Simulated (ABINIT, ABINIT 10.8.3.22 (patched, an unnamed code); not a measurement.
# K2S (Fm-3m): G0W0 on several meshes in ABINIT

Aim: the GW shift of K2S (Fm-3m) against the k mesh.

Calculated with ABINIT 10.8.3.22 (patched build); PBE and many-body steps on it, plane waves.

## Step 1: Starting point

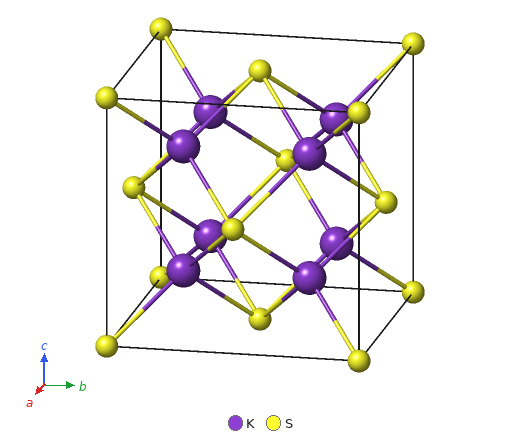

The starting structure, seen slightly off an axis (potassium purple, sulfur yellow). This picture shows the conventional cell, with its axes. Some periodic images of atoms are drawn too.

The cell and positions come from the Crystallography Open Database and are kept as given unless a step says otherwise.

## Step 2: Empty states on the mesh, 2×2×2 mesh, 192 bands

This step: ABINIT 10.8.3.22 (patched build); DFT, PBE, plane waves, norm-conserving pseudopotentials.

The sums over transitions need many empty states on a uniform mesh; this step solves for them.

Input file run.abi:

```
acell 3*1.0 Angstrom
rprim 
  -0.000000000000 3.695500000000 3.695500000000
  3.695500000000 -0.000000000000 3.695500000000
  3.695500000000 3.695500000000 -0.000000000000
ntypat 2
znucl 19 16
natom 3
typat 1 1 2
xred 
  0.250000000000 0.250000000000 0.250000000000
  0.750000000000 0.750000000000 0.750000000000
  0.000000000000 0.000000000000 0.000000000000
pp_dirpath "pseudos"
pseudos "K.upf, S.upf"
ecut 33
ngkpt 2 2 2
nshiftk 1
shiftk 0 0 0
kptopt 1
chksymbreak 0
iscf -2
irdden 1
istwfk *1
nband 192
nbdbuf 16
tolwfr 1e-09
nstep 60
prtvol 0
indata_prefix "in"
outdata_prefix "out"
tmpdata_prefix "tmp"
```

Run with:

```
abinit run.abi > log
```

Numbers of over 12 decimals in the logs are rounded to 6 here.

What it wrote:

```text
.Version 10.8.3.22 of ABINIT. v10.8.2 released Aug 2026.

 Symmetries : space group Fm -3 m (#225); Bravais cF (face-center cubic)
[... echo of the input left out ...]
== DATASET  1 ==================================================================
-   mpi_nproc: 1, omp_nthreads: -1 (-1 if OMP is not activated)

--- !DatasetInfo
iteration_state: {dtset: 1, }
dimensions: {natom: 3, nkpt: 3, mband: 192, nsppol: 1, nspinor: 1, nspden: 1, mpw: 6218, }
cutoff_energies: {ecut:  33.0, pawecutdg:  -1.0, }
[...]
2.81876    2.84835    2.84835    2.84835    2.87367    2.87367    2.87367    2.88379
   2.88379    2.93826    2.93826    2.93941    2.93941    2.93941    3.04714    3.05226
 prteigrs : prtvol=0 or 1, do not print more k-points.

== END DATASET(S) ==============================================================
================================================================================

 -outvars: echo values of variables after computation  --------
            nband         192
             nkpt           3
          spgroup         225
 [... the other variables as echoed above ...]

 Calculation completed.
```

The job ended after 1.8 min (1 MPI rank of Arm Neoverse V2, shared host; peak memory 0.14 GiB).

Numbers from this step:

* gap: 2.395 eV
* k of the valence top: 0.5, 0.5, 0
* k of the conduction bottom: 0, 0, 0
* least direct gap: 2.597 eV
* k points computed: 3
* lowest point of the top converged band, above the valence top: 73.9178 eV

On this mesh the gap is 2.395 eV.

The density comes from a self-consistent run that is not shown.

## Step 3: Screening, 2×2×2 mesh, 78 bands, screening to 114.3 eV

The RPA dielectric matrix is built and inverted for each q.

This step: RPA screening on PBE, plane waves, norm-conserving pseudopotentials.

run.abi, as its differences from that of step 2:

```diff
@@ -21,10 +21,11 @@
 chksymbreak 0
-iscf -2
-irdden 1
 istwfk *1
-nband 192
-nbdbuf 16
-tolwfr 1e-09
-nstep 60
-prtvol 0
+occopt 1
+irdwfk 1
+optdriver 3
+nband 78
+ecuteps 4.2
+inclvkb 2
+awtr 1
+symchi 1
 indata_prefix "in"
```

Run with:

```
abinit run.abi > log
```

What it wrote:

```text
.Version 10.8.3.22 of ABINIT. v10.8.2 released Aug 2026.

 Symmetries : space group Fm -3 m (#225); Bravais cF (face-center cubic)
[... echo of the input left out ...]
== DATASET  1 ==================================================================
-   mpi_nproc: 1, omp_nthreads: -1 (-1 if OMP is not activated)

--- !DatasetInfo
iteration_state: {dtset: 1, }
dimensions: {natom: 3, nkpt: 3, mband: 78, nsppol: 1, nspinor: 1, nspden: 1, mpw: 6218, }
cutoff_energies: {ecut:  33.0, pawecutdg:  -1.0, }
electrons: {nelect:   2.40000000E+01, charge:   0.00000000E+00, occopt:   1.00000000E+00, tsmear:   1.00000000E-02, }

 SCREENING: Calculation of the susceptibility and dielectric matrices

 Based on a program developped by R.W. Godby, V. Olevano, G. Onida, and L. Reining.
 Incorporated in ABINIT by V. Olevano, G.-M. Rignanese, and M. Torrent.
.Using double precision arithmetic ; gwpc =  8

[... cell and pseudopotentials left out ...]
--------------------------------------------------------------------------------

 ==== K-mesh for the wavefunctions ====
 Number of points in the irreducible wedge :     3
[... list of points left out ...]
 Together with 48 symmetry operations and time-reversal symmetry
 yields     8 points in the full Brillouin Zone.

 ==== Q-mesh for the screening function ====
 Number of points in the irreducible wedge :     3
[... list of points left out ...]
 Together with 48 symmetry operations and time-reversal symmetry
 yields     8 points in the full Brillouin Zone.

 setmesh: FFT mesh size selected  =    36x   36x   36
          total number of points  =        46656

 vcoul_init : cutoff-mode = AUXILIARY_FUNCTION
 q-points for optical limit:   1
     1)      0.000010    0.000020    0.000030

- screening: taking advantage of time-reversal symmetry
- Maximum band index for partially occupied states nbvw = 12
- Remaining bands to be divided among processors   nbcw = 66
- Number of bands treated by each node ~66

 Number of electrons calculated from density =   24.0000; Expected =   24.0000
 average of density, n =  0.035234
 r_s =    1.8923
 omega_plasma =   18.1067 [eV]

 calculating chi0 at frequencies [eV] :
  1    0.000000E+00    0.000000E+00
  2    0.000000E+00    1.810665E+01

--------------------------------------------------------------------------------
  q-point number  1        q = ( 0.000000, 0.000000, 0.000000) [r.l.u.]
--------------------------------------------------------------------------------
[... chi0 elements left out ...]
 For q-point:  0.000010 0.000020 0.000030
  dielectric constant =   3.4050
  dielectric constant without local fields =   4.1721

  Average fulfillment of the sum rule on Im[epsilon] for q-point    1 :     57.35  [%]
[... wings left out ...]
  q-point number  2        q = ( 0.500000, 0.000000, 0.000000) [r.l.u.]
--------------------------------------------------------------------------------
[... chi0 elements left out ...]
  Average fulfillment of the sum rule on Im[epsilon] for q-point    2 :     64.40  [%]

 [... 1 further q-points ...]
```

Run time: 12 s. Hardware: 1 MPI rank; peak memory 0.29 GiB.

This step gave:

```
ε∞ with local fields, on this mesh, along the program's q direction : 3.405
the same without local fields                                       : 4.172
plasma frequency                                                    : 18.11 eV
plane waves in the screening matrix                                 : 283
```

Local fields lower ε∞ by 18 %. On a Γ-centred mesh this coarse the value itself is usually too large, while a short band sum pulls it down.

## Step 4: 2×2×2

The self-energy is evaluated for the states that the input lists, and the levels follow from it, in one-shot runs by the linearised quasiparticle equation.

This step: G0W0 on PBE, plane waves, norm-conserving pseudopotentials.

run.abi, as its differences from that of step 3:

```diff
@@ -24,8 +24,17 @@
 irdwfk 1
-optdriver 3
+optdriver 4
 nband 78
+gwcalctyp 0
+ecutsigx 33
+symsigma 1
+nkptgw 2
+kptgw 
+  0.5000000000 0.5000000000 0.0000000000
+  0.0000000000 0.0000000000 0.0000000000
+bdgw 
+  11 14
+  10 15
 ecuteps 4.2
-inclvkb 2
-awtr 1
-symchi 1
+irdscr 1
+ppmodel 1
 indata_prefix "in"
```

Run with:

```
abinit run.abi > log
```

What it wrote:

```text
.Version 10.8.3.22 of ABINIT. v10.8.2 released Aug 2026.

 Symmetries : space group Fm -3 m (#225); Bravais cF (face-center cubic)
[... echo of the input left out ...]
== DATASET  1 ==================================================================
-   mpi_nproc: 1, omp_nthreads: -1 (-1 if OMP is not activated)

--- !DatasetInfo
iteration_state: {dtset: 1, }
dimensions: {natom: 3, nkpt: 3, mband: 78, nsppol: 1, nspinor: 1, nspden: 1, mpw: 6218, }
cutoff_energies: {ecut:  33.0, pawecutdg:  -1.0, }
electrons: {nelect:   2.40000000E+01, charge:   0.00000000E+00, occopt:   1.00000000E+00, tsmear:   1.00000000E-02, }

 SIGMA: Calculation of the GW corrections

 Based on a program developped by R.W. Godby, V. Olevano, G. Onida, and L. Reining.
 Incorporated in ABINIT by V. Olevano, G.-M. Rignanese, and M. Torrent.
.Using double precision arithmetic ; gwpc =  8

[... cell and pseudopotentials left out ...]
--------------------------------------------------------------------------------

 ==== K-mesh for the wavefunctions ====
 Number of points in the irreducible wedge :     3
[... list of points left out ...]
 Together with 48 symmetry operations and time-reversal symmetry
 yields     8 points in the full Brillouin Zone.

 ==== Q-mesh for screening function ====
 Number of points in the irreducible wedge :     3
[... list of points left out ...]
 Together with 48 symmetry operations and time-reversal symmetry
 yields     8 points in the full Brillouin Zone.

 vcoul_init : cutoff-mode = AUXILIARY_FUNCTION
 q-points for optical limit:   1
     1)      0.000010    0.000020    0.000030
 setmesh: FFT mesh size selected  =    54x   54x   54
          total number of points  =       157464

 Number of electrons calculated from density =   24.0000; Expected =   24.0000
 average of density, n =  0.035234
 r_s =    1.8923
 omega_plasma =   18.1067 [eV]

 === KS Band Gaps ===
  >>>> For spin  1
   Minimum direct gap =   2.5968 [eV], located at k-point      :   0.0000  0.0000  0.0000
   Fundamental gap    =   2.3953 [eV], Top of valence bands at :   0.5000  0.5000  0.0000
                                       Bottom of conduction at :   0.0000  0.0000  0.0000
 SIGMA fundamental parameters:
 PLASMON POLE MODEL  1
 number of plane-waves for SigmaX                 6183
 number of plane-waves for SigmaC and W            283
 number of plane-waves for wavefunctions          6183
 number of bands                                    78
 number of independent spin polarizations            1
 number of spinorial components                      1
 number of k-points in IBZ                           3
 number of q-points in IBZ                           3
 number of symmetry operations                      48
 number of k-points in BZ                            8
 number of q-points in BZ                            8
 number of frequencies for dSigma/dE                 9
 frequency step for dSigma/dE [eV]                0.25
 number of omega for Sigma on real axis              0
 max omega for Sigma on real axis  [eV]           0.00
 zcut for avoiding poles [eV]                     0.10

 EPSILON^-1 parameters (SCR file):
 dimension of the eps^-1 matrix on file            283
 dimension of the eps^-1 matrix used               283
 number of plane-waves for wavefunctions          6183
 number of bands                                    78
 number of q-points in IBZ                           3
 number of frequencies                               2
 number of real frequencies                          1
 number of imag frequencies                          1

 matrix elements of self-energy operator (all in [eV])

 Perturbative Calculation

--- !SelfEnergy_ee
iteration_state: {dtset: 1, }
kpoint     : [   0.500,    0.500,    0.000, ]
spin       : 1
KS_gap     :    3.516
QP_gap     :    4.869
Delta_QP_KS:    1.353
data: !SigmaeeData |
     Band     E0 <VxcDFT>   SigX SigC(E0)      Z dSigC/dE  Sig(E)    E-E0       E
       11   1.680 -12.042 -15.038   1.995   0.786  -0.271 -12.829  -0.787   0.893
       12   1.680 -12.042 -15.038   1.995   0.786  -0.271 -12.829  -0.787   0.893
       13   5.196  -5.893  -2.507  -2.716   0.846  -0.182  -5.327   0.567   5.763
       14   6.983  -8.456  -3.827  -2.925   0.837  -0.195  -7.030   1.426   8.408

--- !SelfEnergy_ee
iteration_state: {dtset: 1, }
kpoint     : [   0.000,    0.000,    0.000, ]
spin       : 1
KS_gap     :    2.597
QP_gap     :    3.940
Delta_QP_KS:    1.343
data: !SigmaeeData |
     Band     E0 <VxcDFT>   SigX SigC(E0)      Z dSigC/dE  Sig(E)    E-E0       E
       10   1.479 -11.640 -14.598   1.975   0.787  -0.270 -12.414  -0.774   0.705
       11   1.479 -11.640 -14.598   1.975   0.787  -0.270 -12.414  -0.774   0.705
       12   1.479 -11.640 -14.598   1.975   0.787  -0.270 -12.414  -0.774   0.705
       13   4.075  -6.259  -2.801  -2.782   0.842  -0.187  -5.690   0.569   4.645
       14   7.147  -8.988  -4.067  -2.881   0.836  -0.196  -7.282   1.705   8.853
       15   7.147  -8.988  -4.067  -2.881   0.836  -0.196  -7.282   1.705   8.853

== END DATASET(S) ==============================================================
================================================================================

 -outvars: echo values of variables after computation  --------
           etotal      0.0000000000E+00
            nband          78
             nkpt           3
          spgroup         225
 [... the other variables as echoed above ...]

 Calculation completed.
```

Wall time 11 s (1 MPI rank); peak memory 0.31 GiB.

This step gave:

| Item | Value |
| --- | --- |
| G0W0 gap on the points computed | 3.752 eV |
| starting gap on the mesh | 2.395 eV |
| k of the valence top | 0.5, 0.5, 0 |
| k of the conduction bottom | 0, 0, 0 |
| Z at the valence top | 0.786 |
| Z at the conduction bottom | 0.842 |
| least direct G0W0 gap on the computed points | 3.940 eV |

The gap on the mesh goes from 2.40 eV to 3.75 eV, a correction of +1.36 eV.

## Step 5: Empty states on the mesh, 4×4×4 mesh, 84 bands

This step: DFT, PBE, plane waves, norm-conserving pseudopotentials.

run.abi, as its differences from that of step 4:

```diff
@@ -16,3 +16,3 @@
 ecut 33
-ngkpt 2 2 2
+ngkpt 4 4 4
 nshiftk 1
@@ -21,20 +21,10 @@
 chksymbreak 0
+iscf -2
+irdden 1
 istwfk *1
-occopt 1
-irdwfk 1
-optdriver 4
-nband 78
-gwcalctyp 0
-ecutsigx 33
-symsigma 1
-nkptgw 2
-kptgw 
-  0.5000000000 0.5000000000 0.0000000000
-  0.0000000000 0.0000000000 0.0000000000
-bdgw 
-  11 14
-  10 15
-ecuteps 4.2
-irdscr 1
-ppmodel 1
+nband 84
+nbdbuf 6
+tolwfr 1e-09
+nstep 60
+prtvol 0
 indata_prefix "in"
```

Run with:

```
abinit run.abi > log
```

What it wrote:

```text
.Version 10.8.3.22 of ABINIT. v10.8.2 released Aug 2026.

 Symmetries : space group Fm -3 m (#225); Bravais cF (face-center cubic)
[... echo of the input left out ...]
== DATASET  1 ==================================================================
-   mpi_nproc: 1, omp_nthreads: -1 (-1 if OMP is not activated)

--- !DatasetInfo
iteration_state: {dtset: 1, }
dimensions: {natom: 3, nkpt: 8, mband: 84, nsppol: 1, nspinor: 1, nspden: 1, mpw: 6218, }
cutoff_energies: {ecut:  33.0, pawecutdg:  -1.0, }
[...]
1.23358    1.23358    1.23358    1.29179    1.29179    1.29179    1.38494    1.38494
   1.38494    1.40669    1.40669    1.44158    1.44158    1.45274    1.56431    1.56431
   1.56436    1.57628    1.57628    1.57695
 prteigrs : prtvol=0 or 1, do not print more k-points.

== END DATASET(S) ==============================================================
================================================================================

 -outvars: echo values of variables after computation  --------
            nband          84
             nkpt           8
          spgroup         225
 [... the other variables as echoed above ...]

 Calculation completed.
```

The job ended after 86 s (1 MPI rank; peak memory 0.14 GiB).

This step gave:

```yaml
gap: 2.395 eV
k_of_the_valence_top: 0.5, 0.5, 0
k_of_the_conduction_bottom: 0, 0, 0
least_direct_gap: 2.597 eV
k_points_computed: 8
lowest_point_of_the_top_converged_band_above_the_valence_top: 37.37 eV
```

On this mesh the gap is 2.395 eV.

(Part 1 of 2 ends here.)

[Paths, hosts, dates, memory and timing lines, banners, echoed tables and standing remarks are left out of the program output.]

[Logs are printed without paths, hosts, clocks, repeated set-up lines and the standing remarks that a program may print on its own settings, such as how far it seeks lower states.]

[Runs of the session that timed out or met a known fault of the program may be left out.]

[Hosts, paths, dates, database ids (printed as entryN), source tags and the programs' standing remarks are cut or masked in the printed files.]

[G0W0 gaps are taken among the corrected bands and points alone; a level outside them can change the order at an edge.]

[Where the unnamed code stands beside ABINIT at settings called matched, ABINIT's density can come from a denser mesh and the files from another edition; pairs whose starting gaps differed by over 0.03 eV were left out, so agreement reads better than it is.]
